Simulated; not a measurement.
Single-point calculation, with input and output: Ni$_{2}$Ge

System: Ni$_{2}$Ge (P1, 6 atoms in the cell).
Method: DFT PBEsol, scalar-relativistic, plane waves, PAW, no spin polarisation.

The structure derives from a Materials Project entry. It belongs to a series of runs on one base structure; here: all atoms moved at random, sigma 0.25 A a component. Figures and captions count atoms from 1; the log counts them from 0 in places.

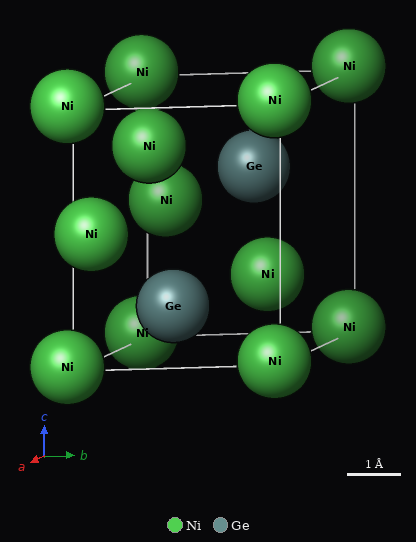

**Figure 1.** The structure as given in the input (spheres-only view of the cell of the calculation, set on other vectors, seen slightly off an axis). An atom can appear more than once, as a periodic image.

Results in brief:

- outcome: converged
- space group (tolerance 0.01 Å): P1 (1)
- electrons treated: 100
- free energy: −31725.8424 eV
- Fermi energy: 18.125 eV
- gap on the k-point mesh: none (metallic)
- pressure: 28.50 GPa
- largest force (length of the vector): 5.950 eV/Å
- hardware: 2 threads of Arm Neoverse V1, 24 GiB of memory available, shared host
- wall time: 2.1 min (CPU time 4.2 min)
- peak memory: 1.7 GiB

Remarks:

The run has no spin polarisation, so a magnetic state may lie lower.

The input:
```yaml
crystal:
  lattice:
    - [3.9719628383, 0.0, 0.0]
    - [-1.9859814191, 3.4398207208, 0.0]
    - [0.0, 0.0, 5.014059427]
  atoms:
    - { symbol: Ni, position: [0.7182505338, 0.3303921767, 0.2738635389] }
    - { symbol: Ni, position: [0.1986086237, 0.6656943035, 0.7979450235] }
    - { symbol: Ni, position: [-0.0147822466, -0.0531390749, 0.0204638669] }
    - { symbol: Ni, position: [0.0960701551, 0.0707261686, 0.5257965664] }
    - { symbol: Ge, position: [0.6234848673, 0.3169919678, 0.6786807663] }
    - { symbol: Ge, position: [0.3783680667, 0.6693344583, 0.203250238] }
basis:
  ecutwfc: 420
kpoints:
  mp_grid: { grid: [12, 12, 8] }
hamiltonian:
  xc: pbesol
scf:
  occupations: { method: gaussian, width: 0.15 }
output:
  forces: true
  stress: true
  eigenvalues: true
```

Launched with:
```bash
dft run input.yaml --threads 2 --pin off --max-ram 5120MiB --backend cpu --events-out ev --progress --plain --runs-dir out
```

Log:
```
Engine: dft, aarch64-unknown-linux-gnu
Pseudopotentials: kind: paw
Pseudopotential: Ni, paw, valence charge 18, recommended cutoff 420 eV (normal), Ni.paw
Pseudopotential: Ge, paw, valence charge 14, recommended cutoff 420 eV (normal), Ge.paw
Functional definition: PBEsol
  exchange = pbesol_x
  correlation = pbesol_c
Crystal: 6 atoms, lattice volume = 68.506 Å³
Basis set: ecut = 420 eV, 1385 PW (Γ), exchange–correlation on 54×54×72 points (8 copies of the dense FFT grid, shifted against one another)
Bands: 60, of which v1, the nominal top of the filled ones, is band 50 counted from 1 (49 counted from 0)
Symmetry: 1 space group operations
Space group: P1 (ITA 1), of the structure as read, at distance tolerance 4.1e-5 Å
k-points: 580 of 1152 (time reversal used)
Non-local potential: Ni, projectors of the file, l = 0: 3, l = 1: 2, l = 2: 3, l = 3: 1
Non-local potential: Ge, projectors of the file, l = 0: 2, l = 1: 2, l = 2: 3, l = 3: 1
PAW form: soft (Blöchl's): semilocal exchange-correlation on the pseudo side does not see the compensation charge
PAW frozen core: Ni, regenerated for the run's functional, and the local potential with it (the file was generated under x = pbe(κ = 0.804, μ = 0.2195149727645171), c = pbe(β = 0.06672455060314922))
PAW frozen core: Ge, regenerated for the run's functional, and the local potential with it (the file was generated under x = pbe(κ = 0.804, μ = 0.2195149727645171), c = pbe(β = 0.06672455060314922))
PAW one-centre angular grid: Ni, 590 points (default); XC on 64 Gauss nodes
PAW one-centre angular grid: Ge, 590 points (default); XC on 64 Gauss nodes
Initial density: superposition of atomic densities (neutral atoms: chi_scale 0, normalization atom), corrected by the library's trained network
Initial wavefunctions: pseudopotential atomic-orbital guess
Functional: x = pbesol(κ = 0.804, μ = 0.12345679012345678), c = pbesol(β = 0.046)
SCF iter   1: F=—  HF=-31725.873385 eV  |F-HF|=—  |Δ(HF+E_count)|=         —  Δρ=2.20e-2  dr2=1.83e-1  ethr=1.77e-3  ⟨swp⟩=5.8  Hψ=118520  notcnv=0  defer=441
preconditioner: auto → Kerker (q_TF=auto, 2.906 Å⁻¹)  [metal: Δε(μ)=0.003 eV  Ē_g=14.695 eV  σ=0.150 eV  W_gap=0.01  n_scr=22 (ndim 8)  ℏωp=37.0 eV  f_vac=0.000  D(μ)=3.77/eV (n_scr^D=34)]
SCF iter   2: F=—  HF=-31725.845160 eV  |F-HF|=—  |Δ(HF+E_count)|=   2.82e-2  Δρ=5.99e-3  dr2=1.60e-2  ethr=1.83e-4  ⟨swp⟩=3.0  Hψ=71557  notcnv=0  defer=1659
SCF iter   3: F=—  HF=-31725.842794 eV  |F-HF|=—  |Δ(HF+E_count)|=   2.37e-3  Δρ=1.89e-3  dr2=2.11e-3  ethr=1.60e-5  ⟨swp⟩=1.0  Hψ=32756  notcnv=0  defer=1659
SCF iter   4: F=—  HF=-31725.842405 eV  |F-HF|=—  |Δ(HF+E_count)|=   3.89e-4  Δρ=3.52e-4  dr2=8.62e-5  ethr=2.11e-6  ⟨swp⟩=2.2  Hψ=45535  notcnv=0  defer=1659
SCF iter   5: F=—  HF=-31725.842421 eV  |F-HF|=—  |Δ(HF+E_count)|=   1.53e-5  Δρ=2.10e-4  dr2=2.15e-5  ethr=8.62e-8  ⟨swp⟩=2.0  Hψ=53490  notcnv=0  defer=1659
SCF iter   6: F=—  HF=-31725.842412 eV  |F-HF|=—  |Δ(HF+E_count)|=   9.09e-6  Δρ=7.88e-5  dr2=3.86e-6  ethr=2.15e-8  ⟨swp⟩=2.0  Hψ=46058  notcnv=0  defer=1659
SCF iter   7: F=—  HF=-31725.842411 eV  |F-HF|=—  |Δ(HF+E_count)|=   6.77e-7  Δρ=3.11e-5  dr2=7.47e-7  ethr=3.86e-9  ⟨swp⟩=2.3  Hψ=53734  notcnv=0  defer=1659
SCF iter   8: F=-31725.842411 eV  HF=-31725.842411 eV  |F-HF|=8.23e-8  |Δ(HF+E_count)|=   1.42e-7  Δρ=1.07e-5  dr2=7.44e-8  ethr=1.00e-10  ⟨swp⟩=8.4  Hψ=168281  notcnv=0
SCF 1 converged in 8 iterations: F = -31725.842411 eV  dr2 = 7.44e-8
  greatest PAW one-centre occupation: 1.002 electrons in one spin orbital (limit 2), on the Ni atom at site 3 (counted from 0), in its partial waves of l = 1
```

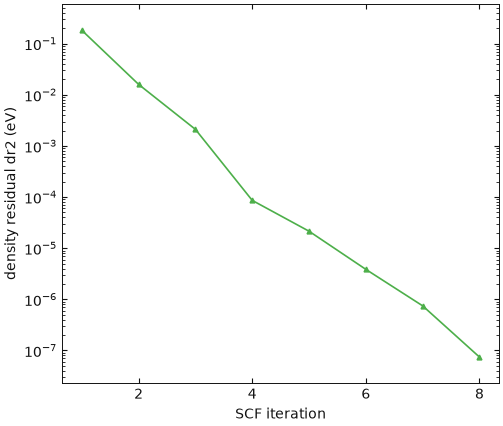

**Figure 2.** Convergence of the self-consistent field: density residual dr2 against the SCF iteration. The residual falls at every step.

```
SCF converged after 8 iterations
Free energy (F): -31725.842411 eV
Harris-Foulkes:  -31725.842411 eV  (|F-HF|=8.23e-8)
Internal energy: -31725.801173 eV  (E = F + TS)
E sigma→0 (E₀):  -31725.821792 eV
Entropy (-TS):   -0.041238 eV (-6.873 meV/atom)
Fermi energy:    18.124973 eV
--- Per-component energies (eV) ---
  E_band       = -1196.197081
  E_kinetic    = 1382.337720
  E_local      = -18462.831950  (includes V_loc(G=0)·N_el)
  E_nonlocal   = 3408.113193
  E_hartree    = 7902.845697
  E_xc         = -496.504560
  E_vxc        = -578.251522  (∫ρ·V_xc dr)
  E_paw        = -10355.297836  (= ΣΔE_a)
  E_vpaw       = -2751.260973  (= ΣTr[D̂ρ^β])
  E_aug_tail   = 0.002405  (compensation charges beyond the density's cutoff)
  E_ewald      = -15107.090870
  E_core_change = 2.625028  (= ΣΔE_core)
  E_smearing   = -0.041238  (= −TS)
  E_closure    = -0.000000  (closes the sum)
  Σ components = -31725.842411   (vs F -31725.842411, Δ=0.00e0)
--- Forces (eV/Å), atoms counted from 1 ---
  atom   1  Ni     0.40154139     0.32295632    -3.16702941
  atom   2  Ni     5.09094407    -1.93776107    -2.39278325
  atom   3  Ni    -2.56990444     2.83906032     1.51996310
  atom   4  Ni    -4.76766892    -1.76548177    -2.76859853
  atom   5  Ge     1.57438665     1.19369196     4.62787187
  atom   6  Ge     0.27065697    -0.65245070     2.18054246
  max |Σ_I F_I| component: 4.43e-5 eV/Å
--- Stress (GPa, compression-positive) ---
       35.083001       6.897892       3.364925
        6.897892      14.639244       5.526283
        3.364919       5.526281      35.781283
  P = ⅓ Tr σ = 28.5012 GPa (285.012 kbar)
--- Band table (eV; the first three rows and the last of 580) ---
  k-point 0: bands = ["-85.0680", "-85.0296", "-84.8664", "-84.7675", "-45.7838", "-45.7324", "-45.7160", "-45.6581", "-45.6279", "-45.5878", "-45.5654", "-45.3565", "-45.3501", "-45.3102", "-45.2399", "-45.2248", "-6.6649", "-6.6199", "-6.6009", "-6.5911", "-6.5692", "-6.5630", "-6.5398", "-6.5373", "-6.5077", "-6.5040", "5.0854", "9.0575", "11.8385", "13.0086", "13.2517", "13.6540", "14.1238", "14.2159", "14.6495", "14.8274", "14.9051", "15.1826", "15.4856", "15.8153", "16.2110", "16.2915", "16.6138", "16.6718", "16.9916", "17.1283", "17.1959", "17.5518", "18.0765", "19.9032", "20.1430", "20.7823", "21.1893", "21.5062", "22.5689", "23.0233", "23.1718", "24.8752", "26.2547", "26.9841"]
  k-point 1: bands = ["-85.0680", "-85.0296", "-84.8664", "-84.7675", "-45.7839", "-45.7319", "-45.7157", "-45.6588", "-45.6281", "-45.5875", "-45.5654", "-45.3565", "-45.3489", "-45.3103", "-45.2401", "-45.2259", "-6.6647", "-6.6195", "-6.6001", "-6.5909", "-6.5694", "-6.5634", "-6.5399", "-6.5380", "-6.5075", "-6.5039", "5.1756", "8.7260", "12.0882", "13.0495", "13.2562", "13.6347", "14.1208", "14.1871", "14.6345", "14.7971", "14.9052", "15.1782", "15.5538", "15.8206", "16.1690", "16.3674", "16.6143", "16.7023", "16.9850", "17.1109", "17.2112", "17.5352", "18.1512", "19.9454", "20.3030", "20.8051", "21.1929", "21.5540", "22.1827", "22.8746", "23.3900", "24.6494", "25.8434", "26.3826"]
  k-point 2: bands = ["-85.0680", "-85.0296", "-84.8664", "-84.7675", "-45.7840", "-45.7306", "-45.7150", "-45.6606", "-45.6284", "-45.5868", "-45.5655", "-45.3566", "-45.3457", "-45.3108", "-45.2409", "-45.2284", "-6.6644", "-6.6184", "-6.5985", "-6.5898", "-6.5700", "-6.5642", "-6.5420", "-6.5379", "-6.5071", "-6.5036", "5.4433", "8.0113", "12.5735", "13.1624", "13.2745", "13.5809", "14.0305", "14.1551", "14.6091", "14.7256", "14.8964", "15.1560", "15.6796", "15.8834", "16.1422", "16.4669", "16.6533", "16.7290", "16.9652", "17.0911", "17.2280", "17.4178", "18.5145", "20.0595", "20.6493", "20.9143", "21.2375", "21.4786", "21.8872", "22.5021", "23.5012", "24.1804", "25.1596", "25.4988"]
  k-point 579: bands = ["-85.0677", "-85.0288", "-84.8669", "-84.7681", "-45.7864", "-45.7381", "-45.7059", "-45.6661", "-45.6262", "-45.5892", "-45.5646", "-45.3510", "-45.3308", "-45.3214", "-45.2451", "-45.2299", "-6.6652", "-6.6164", "-6.6017", "-6.5741", "-6.5703", "-6.5616", "-6.5513", "-6.5399", "-6.5114", "-6.5002", "7.9690", "8.1817", "10.9428", "11.2814", "13.3108", "13.8124", "13.9821", "14.5329", "14.6518", "14.8077", "15.1025", "15.2482", "15.3329", "15.4852", "15.7444", "15.8965", "16.3265", "16.5347", "16.7280", "16.9073", "16.9772", "17.1056", "17.4430", "17.6192", "18.5306", "19.0136", "20.6826", "21.3977", "22.9854", "23.1862", "25.9629", "26.2158", "29.0721", "29.6717"]
```

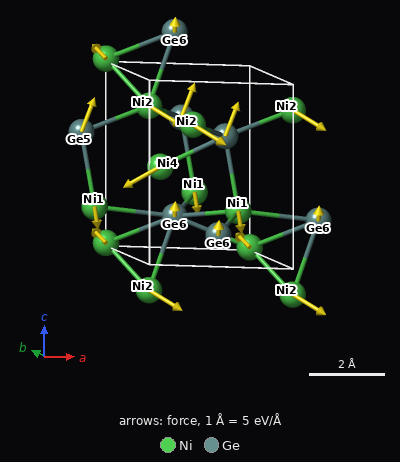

**Figure 3.** Forces on the atoms as yellow arrows (ball-and-stick view of the cell of the calculation, seen slightly off an axis; bonded neighbours outside the cell are drawn too; atoms are numbered from 1 in the order of the input). The largest act on Ni2 (5.95 eV/Å); Ni4 (5.79 eV/Å); Ge5 (5.03 eV/Å); Ni3 (4.12 eV/Å), among others. The geometry is not a stationary point of this energy.

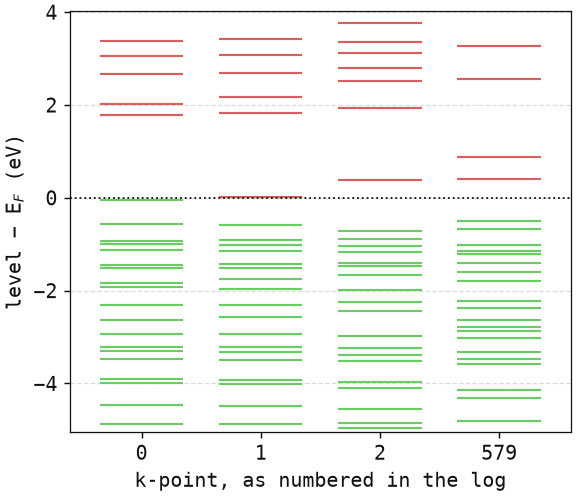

**Figure 4.** Kohn–Sham levels near the Fermi level (dotted) at the few k-points that the log prints; levels within 0.02 eV of each other stand side by side. The system is metallic on the full mesh.
